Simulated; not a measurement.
# Run report: Mg2Si, single-point calculation

- system: Mg2Si (Fm-3m, 3 atoms in the cell)
- method: DFT PBE, scalar-relativistic, plane waves, PAW, no spin polarisation

The structure derives from an entry of the Crystallography Open Database.

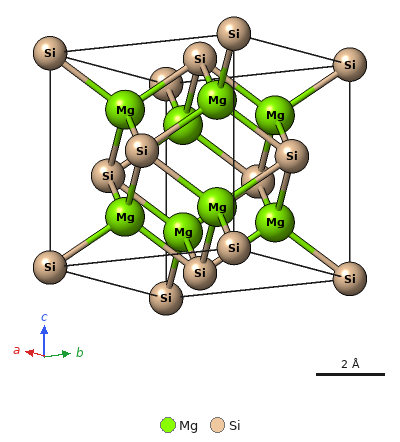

Figure 1. The structure (ball-and-stick view of the cell 4 times as large as that of the calculation, set on its symmetry axes, seen at an oblique angle). An atom can appear more than once, as a periodic image.

**Input**
```yaml
crystal:
  lattice:
    - [0.0, 3.2056146959, 3.2056146959]
    - [3.2056146959, 0.0, 3.2056146959]
    - [3.2056146959, 3.2056146959, 0.0]
  atoms:
    - { symbol: Mg, position: [0.25, 0.25, 0.25] }
    - { symbol: Mg, position: [0.75, 0.75, 0.75] }
    - { symbol: Si, position: [0.0, 0.0, 0.0] }
basis:
  ecutwfc: 420
  ecutrho_ratio: 4
kpoints:
  mp_grid: { grid: [10, 10, 10] }
hamiltonian:
  xc: pbe
scf:
  occupations: { method: gaussian, width: 0.05 }
output:
  forces: true
  stress: true
  eigenvalues: true
```

Hardware: 8 threads of AMD EPYC (Zen 5), 32 GiB of memory available, shared host.

Launch command:
```bash
dft run input.yaml --threads 8 --pin off --max-ram 15360MiB --backend cpu --events-out ev --progress --plain --runs-dir out
```

**The program's output**
```
Engine: dft, x86_64-unknown-linux-gnu
Pseudopotentials: kind: paw
Pseudopotential: Mg, paw, valence charge 10, recommended cutoff 420 eV (normal), Mg.paw
Pseudopotential: Si, paw, valence charge 4, recommended cutoff 420 eV (normal), Si.paw
Functional definition: PBE
  parameter kappa = 0.804
  parameter beta = 0.06672455060314922
  exchange = pbe_x(kappa = kappa, mu = beta*pi^2/3)
  correlation = pbe_c(beta = beta)
Crystal: 3 atoms, lattice volume = 65.882 Å³
Basis set: ecut = 420 eV, 1243 PW (Γ), exchange–correlation on 64×64×64 points (8 copies of the dense FFT grid, shifted against one another)
Bands: 16, of which v1, the nominal top of the filled ones, is band 12 counted from 1 (11 counted from 0)
Symmetry: 48 space group operations
Space group: Fm-3m (ITA 225), of the structure as read, at distance tolerance 4.0e-5 Å
k-points: 47 of 1000
Non-local potential: Mg, projectors of the file, l = 0: 3, l = 1: 2, l = 2: 1
Non-local potential: Si, projectors of the file, l = 0: 2, l = 1: 2, l = 2: 2
PAW form: soft (Blöchl's): semilocal exchange-correlation on the pseudo side does not see the compensation charge
PAW one-centre angular grid: Mg, 110 points (default); XC on 64 Gauss nodes
PAW one-centre angular grid: Si, 110 points (default); XC on 64 Gauss nodes
Initial density: superposition of atomic densities (neutral atoms: chi_scale 0, normalization atom), corrected by the library's trained network
Initial wavefunctions: pseudopotential atomic-orbital guess
Functional: x = pbe(κ = 0.804, μ = 0.2195149727645171), c = pbe(β = 0.06672455060314922)
SCF iter   1: F=—  HF=-4483.897086 eV  |F-HF|=—  |Δ(HF+E_count)|=         —  Δρ=4.05e-3  dr2=2.92e-2  ethr=1.77e-3  ⟨swp⟩=5.7  Hψ=3823  notcnv=0
preconditioner: auto → none  [insulator: Δε(μ)=0.164 eV  Ē_g=6.896 eV  σ=0.050 eV  W_gap=0.98  n_scr=14 (ndim 8)  ℏωp=12.9 eV  f_vac=0.014  D(μ)=0.01/eV (n_scr^D=0)  ε∞_Penn≈4.5]
SCF iter   2: F=—  HF=-4483.887769 eV  |F-HF|=—  |Δ(HF+E_count)|=   9.32e-3  Δρ=1.03e-3  dr2=7.75e-4  ethr=1.21e-4  ⟨swp⟩=2.0  Hψ=1446  notcnv=0
SCF iter   3: F=—  HF=-4483.887854 eV  |F-HF|=—  |Δ(HF+E_count)|=   8.43e-5  Δρ=4.64e-4  dr2=1.77e-4  ethr=3.23e-6  ⟨swp⟩=1.1  Hψ=757  notcnv=0
SCF iter   4: F=—  HF=-4483.887891 eV  |F-HF|=—  |Δ(HF+E_count)|=   3.73e-5  Δρ=1.98e-5  dr2=2.48e-7  ethr=7.39e-7  ⟨swp⟩=1.6  Hψ=783  notcnv=0
SCF iter   5: F=—  HF=-4483.887879 eV  |F-HF|=—  |Δ(HF+E_count)|=   1.17e-5  Δρ=4.40e-6  dr2=9.12e-9  ethr=1.03e-9  ⟨swp⟩=2.1  Hψ=970  notcnv=0
SCF iter   6: F=-4483.887879 eV  HF=-4483.887879 eV  |F-HF|=4.55e-11  |Δ(HF+E_count)|=   9.21e-9  Δρ=4.43e-7  dr2=2.00e-10  ethr=3.80e-11  ⟨swp⟩=2.0  Hψ=2374  notcnv=0
SCF 1 converged in 6 iterations: F = -4483.887879 eV  dr2 = 2.00e-10
  greatest PAW one-centre occupation: 1.000 electrons in one spin orbital (limit 2), on the Mg atom at site 1 (counted from 0), in its partial waves of l = 0
SCF converged after 6 iterations
Free energy (F): -4483.887879 eV
Harris-Foulkes:  -4483.887879 eV  (|F-HF|=4.55e-11)
Internal energy: -4483.887879 eV  (E = F + TS)
E sigma→0 (E₀):  -4483.887879 eV
Entropy (-TS):   -0.000000 eV (-0.000 meV/atom)
Fermi energy:    5.766590 eV
--- Per-component energies (eV) ---
  E_band       = -710.229124
  E_kinetic    = 189.835395
  E_local      = -3421.426759  (includes V_loc(G=0)·N_el)
  E_nonlocal   = 216.774323
  E_hartree    = 1241.922822
  E_xc         = -112.298222
  E_vxc        = -120.441730  (∫ρ·V_xc dr)
  E_paw        = -1097.706223  (= ΣΔE_a)
  E_vpaw       = -58.816184  (= ΣTr[D̂ρ^β])
  E_aug_tail   = -0.000000  (compensation charges beyond the density's cutoff)
  E_ewald      = -1500.989214
  E_smearing   = -0.000000  (= −TS)
  E_closure    = 0.000000  (closes the sum)
  Σ components = -4483.887879   (vs F -4483.887879, Δ=0.00e0)
--- Forces (eV/Å), atoms counted from 1 ---
  atom   1  Mg     0.00000000    -0.00000000    -0.00000000
  atom   2  Mg     0.00000000    -0.00000000    -0.00000000
  atom   3  Si    -0.00000000    -0.00000000     0.00000000
  max |Σ_I F_I| component: 3.70e-17 eV/Å
--- Stress (GPa, compression-positive) ---
       -1.126882      -0.000000       0.000000
       -0.000000      -1.126882       0.000000
        0.000000      -0.000000      -1.126882
  P = ⅓ Tr σ = -1.1269 GPa (-11.269 kbar)
--- Band table (eV; the first three rows and the last of 47) ---
  k-point 0: bands = ["-70.3190", "-70.3164", "-37.0778", "-37.0778", "-37.0778", "-37.0649", "-37.0649", "-37.0649", "-3.3417", "5.6447", "5.6447", "5.6447", "7.3570", "8.1836", "8.1836", "8.1836"]
  k-point 1: bands = ["-70.3190", "-70.3164", "-37.0776", "-37.0775", "-37.0775", "-37.0652", "-37.0652", "-37.0652", "-3.2538", "4.8205", "5.5425", "5.5425", "7.6192", "8.3678", "8.3678", "8.5625"]
  k-point 2: bands = ["-70.3188", "-70.3166", "-37.0767", "-37.0766", "-37.0766", "-37.0663", "-37.0661", "-37.0661", "-2.9986", "3.5265", "5.3292", "5.3292", "7.3665", "8.6421", "8.6421", "9.7539"]
  k-point 46: bands = ["-70.3178", "-70.3176", "-37.0806", "-37.0800", "-37.0740", "-37.0691", "-37.0631", "-37.0627", "-1.3876", "1.8221", "2.4563", "3.1137", "7.8503", "8.2618", "10.0035", "10.0608"]
```

**Results in brief**

```tsv
quantity	value
outcome	converged
space group (tolerance 0.01 Å)	Fm-3m (225)
electrons treated	24
free energy	−4483.8879 eV
Fermi energy	5.767 eV
gap on the k-point mesh	0.24 eV
pressure	−1.13 GPa
largest force (length of the vector)	under 0.001 eV/Å
wall time	1.1 s (CPU time 2.1 s)
peak memory	0.45 GiB
```
